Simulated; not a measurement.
# Charge state −1 of F_i (void) in ZrO2 (P2_1/c), part 2 of 2

Aim: the structure, spin and electronic states of F_i (void) in ZrO2 (P2_1/c) with charge −1. The model is a cell of 96 host atoms with 1 F put in.

Plane-wave PAW DFT, r2SCAN; relaxation and single points of a defect supercell at fixed charge in a uniform background.

So far: Set-up; Relaxation, r2SCAN.

**3. Levels and charges at this geometry**

Level of this step: plane-wave PAW DFT, r2SCAN; single point of a charged defect supercell on the structure relaxed with r2SCAN; PAW set soft_1.

Defect states can disperse in a cell of this size, so the energy is taken again at a 2×2×2 shifted mesh, on the relaxed structure. This run also reports how far each state near the gap is spread.

The sampling is now a 2×2×2 shifted mesh.

File qm1.point/input.yaml:

```yaml
crystal:
  checkpoint: "../qm1.relax.run"
  host: checkpoint
total_charge: -1
basis:
  ecutwfc: 500
  xc_grid: 2
hamiltonian:
  xc: r2scan
  pseudopotentials: { kind: paw, paw: { folder: soft_1 } }
kpoints:
  mp_grid: { grid: [2, 2, 2], shift: [0.5, 0.5, 0.5] }
scf:
  occupations: { method: fermi_dirac, width: 0.01 }
  max_iter: 60
output:
  forces: true
  eigenvalues: true
  charged_corrections:
    epsilon: [[5.41, 0.0, 0.17], [0.0, 5.46, 0.0], [0.17, 0.0, 5.06]]
    static_epsilon: [[24.57, 0.0, 1.56], [0.0, 22.75, 0.0], [1.56, 0.0, 17.9]]
    defect_position: [0.042245, 0.490765, 0.254874]
  eigenstates: { localisation: true }
  populations: true
  band_densities: [{ bands: [v1, v1] }, { bands: [c1, c1] }]
  write_density: true
  write_potential: true
  volumetric_format: npy
  elf: true
checkpoint:
  read: "../qm1.relax.run"
  write: "../qm1.point.run"
  compress: false
  write_wavefunctions: false
  write_every: 100000
```

Run with:

```sh
$ dft run input.yaml --threads 4 --pin off --max-ram 15073MiB --backend cpu --events-out ev --progress --plain --runs-dir out
```

Numbers of over 12 decimals in the logs are rounded to 6 here.

The program printed:

```text
[...]
crystal.checkpoint: the structure is that of <dir>, a `relax` run, at its step 8: its result, under r2scan at a charge of -1 e; 97 atoms read, 0 with a starting moment; crystal.structure_sha256 for this input is
[...]
Crystal: 97 atoms, lattice volume = 1132.759 Å³
Basis set: ecut = 500 eV, 28759 PW (Γ), exchange–correlation on 160×160×160 points (8 copies of the dense FFT grid, shifted against one another)
Bands: 485, of which v1, the nominal top of the filled ones, is band 388 counted from 1 (387 counted from 0)
Symmetry: 1 space group operations
[...]
k-points: 4 of 8 (time reversal used)
[...]
Stability of the state it starts from, as read at its close in the unpolarized treatment: not read negative (Ritz values of 1 − χ₀K, real part plus size of imaginary part, from 1.1 to 1.8, by its mixing steps under no symmetry)
[...]
SCF iter   4: F=-171620.727430 eV  HF=-171620.727430 eV  |F-HF|=8.38e-9  |Δ(HF+E_count)|=   1.33e-8  Δρ=1.73e-6  dr2=2.05e-8  dr2_τ=2.28e-9  ethr=1.29e-11  ⟨swp⟩=10.8  Hψ=12302  notcnv=0
SCF 1 converged in 4 iterations: F = -171620.727430 eV  dr2 = 2.05e-8
[...]
SCF converged after 4 iterations
Free energy (F): -171620.727430 eV
[...]
Internal energy: -171620.727430 eV  (E = F + TS)
E sigma→0 (E₀):  -171620.727430 eV
Fermi energy:    12.273399 eV
[...]
--- Forces (eV/Å), atoms counted from 1 ---
  atom   1  Zr    -0.00126216     0.00225504    -0.00298415
  atom   2  Zr    -0.00463790     0.00260833     0.00488307
  [... 5 atoms left out ...]
  atom   8  O     -0.00055583    -0.00100540     0.00031870
  [... 18 atoms left out ...]
  atom  27  Zr     0.00255305    -0.00098563    -0.00114655
  atom  28  Zr     0.00286629     0.00025616     0.00413104
  atom  29  O     -0.00102478     0.00249540    -0.00258181
  atom  30  O      0.00189524     0.00355486    -0.00160123
  [... 2 atoms left out ...]
  atom  33  O      0.00508047     0.00199663    -0.00499981
  [... 15 atoms left out ...]
  atom  49  Zr    -0.00593621    -0.00025528     0.00275183
  [... 9 atoms left out ...]
  atom  59  O     -0.00308945    -0.00248819     0.00087034
  atom  60  O      0.00302689    -0.00407845     0.00064238
  [... 36 atoms left out ...]
  atom  97  F      0.00053771    -0.00191240    -0.00364268
  max |Σ_I F_I| component: 1.13e-3 eV/Å
[...]
F Makov-Payne    = n/a  (the rows are of the electrons' constant alone; dft place-levels tells what screens the charge)
[...]
--- Band table (eV) ---
[...]
[... further k-points left out ...]
--- Löwdin populations: 97 sites ---
  site symbol       q [e]
     0     Zr     10.4552
     1     Zr     10.4606
  [... 5 atoms left out ...]
     7      O      6.7361
  [... 18 atoms left out ...]
    26     Zr     10.4337
    27     Zr     10.4446
    28      O      6.6972
    29      O      6.7047
  [... 2 atoms left out ...]
    32      O      6.7536
  [... 15 atoms left out ...]
    48     Zr     10.4266
  [... 9 atoms left out ...]
    58      O      6.7037
    59      O      6.7020
  [... 36 atoms left out ...]
    96      F      7.4942
  spilling = 0.004186 (of n_electrons = 776.000000)
--- Band densities, each state counted as filled ---
  window                                       electrons  max residual (eV)  cut levels
  bands: [v1, v1]                               2.000000             3.0e-9           0
  bands: [c1, c1]                               2.000000             9.4e-5           0
```

It took 3.3 min on 4 threads of Intel Xeon Platinum 8259CL at 2.50GHz (Skylake/Cascade Lake), shared host; peak memory 11 GiB.

In the SCF lines HF is the Harris–Foulkes energy and dr2 the Hartree energy of the density residual, in eV; the loop may stop once dr2 is under the threshold and the program's other checks hold. Hψ counts applications of the Hamiltonian.

Under r2SCAN at a 2×2×2 shifted mesh the largest force component on this structure is 0.01 eV/Å.

From eigenstates.tsv, first k-point; energies on the run's zero. The participation number counts the atoms that a state is spread over, of 97; bands count from 0.

```tsv
spin	band	energy (eV)	occupation	participation	largest share on	share
both	382	9.736	2.00	41.9	O30	0.06
both	383	9.782	2.00	54.8	O59	0.03
both	384	9.872	2.00	26.7	O30	0.08
both	385	9.972	2.00	17.7	O30	0.13
both	386	10.018	2.00	26.8	O53	0.06
both	387	10.166	2.00	5.6	O29	0.36
both	388	14.394	0.00	59.8	Zr63	0.03
both	389	14.498	0.00	60.8	Zr62	0.04
both	390	14.555	0.00	42.4	Zr49	0.10
both	391	14.650	0.00	50.0	Zr49	0.06
both	392	14.736	0.00	36.3	Zr14	0.08
```

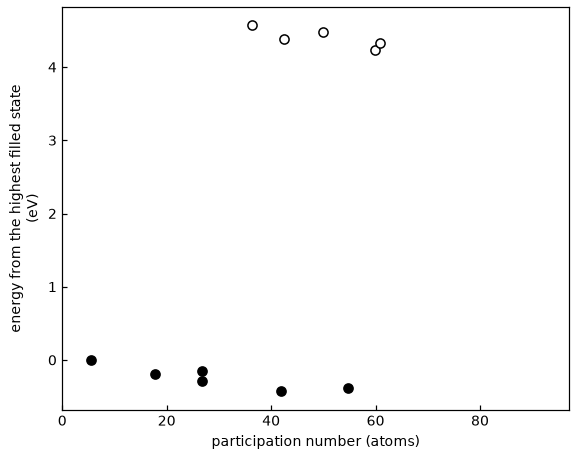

States next to the filling edge at the first k-point: energy against spread. Filled marks are occupied, open marks empty.

Under r2SCAN at the first k-point of a 2×2×2 shifted mesh, the highest filled state is spread over 6 of 97 atoms, and the lowest empty one, 4.23 eV above it, is spread over 60 of 97 atoms.

Valence electrons by atom (Löwdin), nearest atoms first, with the excess over far atoms of the same element, which can also hold differences between inequivalent host sites (the log counts sites from 0):

```tsv
atom	distance from the centre (Å)	electrons	excess
F97	0.50	7.494	-
Zr28	1.94	10.445	-0.011
O60	2.11	6.702	-0.029
O59	2.27	6.704	-0.027
O8	2.35	6.736	0.005
O30	2.37	6.705	-0.026
Zr49	2.46	10.427	-0.029
O29	2.68	6.697	-0.034
```

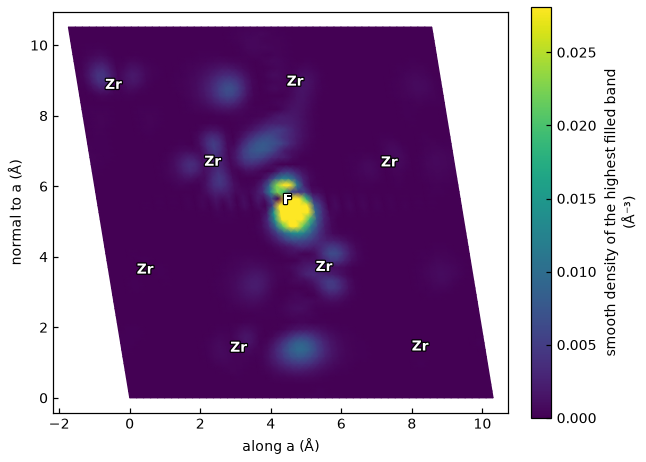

Smooth density of the highest filled band in the ac plane at fractional y = 0.491, through the centre, with atoms of Zr and F within 0.45 Å of it.

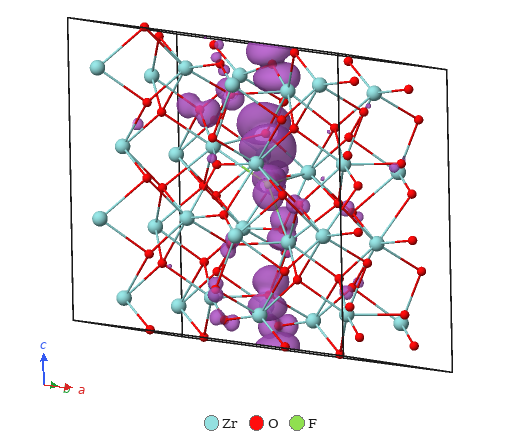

Surface of smooth density of the highest filled band = 0.016 Å⁻³, which holds about 70 % of the integral of its size. Bonds to atoms that aren't drawn are left out.

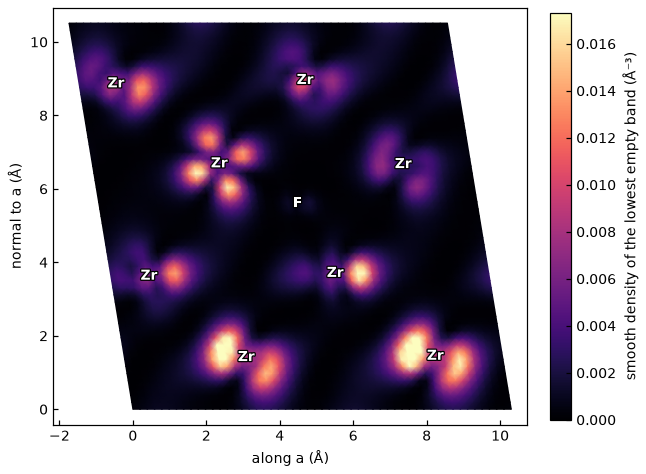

Smooth density of the lowest empty band in the ac plane at fractional y = 0.491, through the centre, with atoms of Zr and F within 0.45 Å of it.

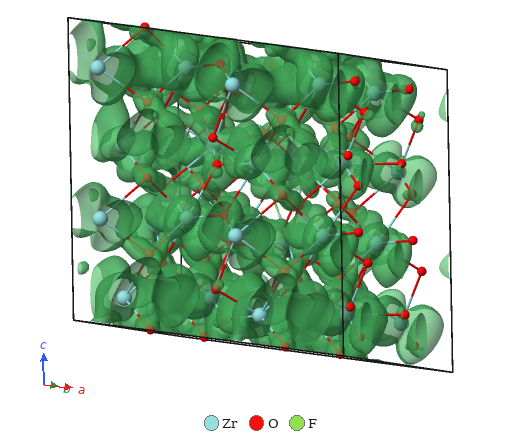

Surface of smooth density of the lowest empty band = 0.0022 Å⁻³, which holds about 70 % of the integral of its size. Bonds to atoms that aren't drawn are left out.

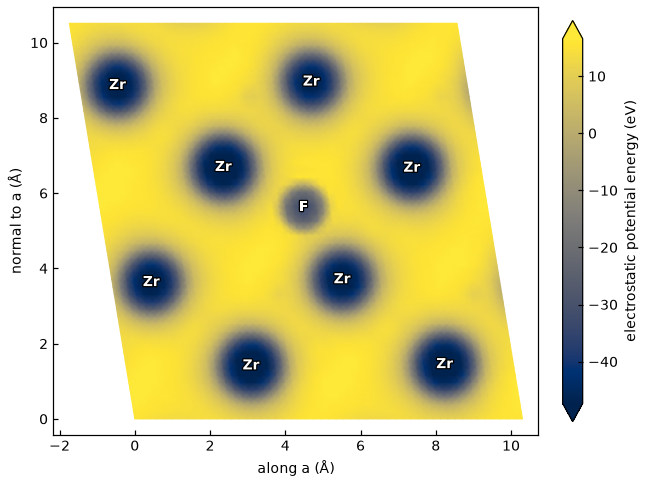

Electrostatic potential energy in the ac plane at fractional y = 0.491, through the centre, with atoms of Zr and F within 0.45 Å of it. With pseudopotentials it is smooth inside the atoms' cores, unlike the true potential.

From the caveats of place-levels on the r2SCAN run of this state at a 2×2×2 shifted mesh, each cut to its opening words:

- charge −1: it parts from the run at its places by a charge that spreads by about 3.6 Å along one vector (1.8 Å or more is wide), by its potential at epsilon [[5.41, 0, [...]
- charge −1: its displacements don't fall off away from the defect: farther atoms stand 0.024 Å off the host's places

**4. Results**

| Item | Value |
| --- | --- |
| charge | −1 |
| total moment | none, the run has no spin polarisation |
| energy gained in the first finished relaxation of this state as set up | 5.17 eV, from the start as set up |
| largest displacement from the places given at the start | 0.68 Å |
| neighbours of F97 | Zr 2.17, O 2.27, Zr 2.32, O 2.36, Zr 2.41, O 2.44, O 2.45 Å |
| highest filled state at the first k-point | spread over 6 of 97 atoms |
| lowest empty state at the first k-point | 4.23 eV above it, spread over 60 of 97 atoms |

**Reading.** At charge −1 the cell relaxes by 5.17 eV from its start (a figure that depends in part on that start) in its first finished relaxation; after the last one (r2SCAN) atoms stand up to 0.68 Å from the places given at the start; at the first k-point the highest filled state is spread over 6 of 97 atoms and the lowest empty one lies 4.23 eV above it. place-levels (r2SCAN) holds charge −1 at 0 μB, and puts (0/−1) at 0.33 eV above the valence top, with a gap of 4.16 eV. The energy fell by 5.171 eV from the randomly displaced start; against the sites as typed, O29 ends farthest off, by 0.68 Å, once the mean shift is taken out. Against a neutral run at the same places, place-levels reads the difference in charge as wide (3.63 Å where it is widest against the cell, wide from 1.82 Å); the carrier so read can be that of either run. Limits: r2SCAN makes the gap too small and tends to spread out bound carriers.

[Logs are printed without paths, hosts, clocks, repeated set-up lines and the standing remarks that a program may print on its own settings, such as how far it seeks lower states.]

[Hosts, paths, dates, database ids (printed as entryN), source tags and the programs' standing remarks are cut or masked in the printed files.]

[A defect's name tells the site on which it was built; relaxed atoms can leave that site.]

[For some hosts the program warned that the k-mesh of the response run may be too coarse for force constants and the static dielectric constant; such warnings are not shown here.]
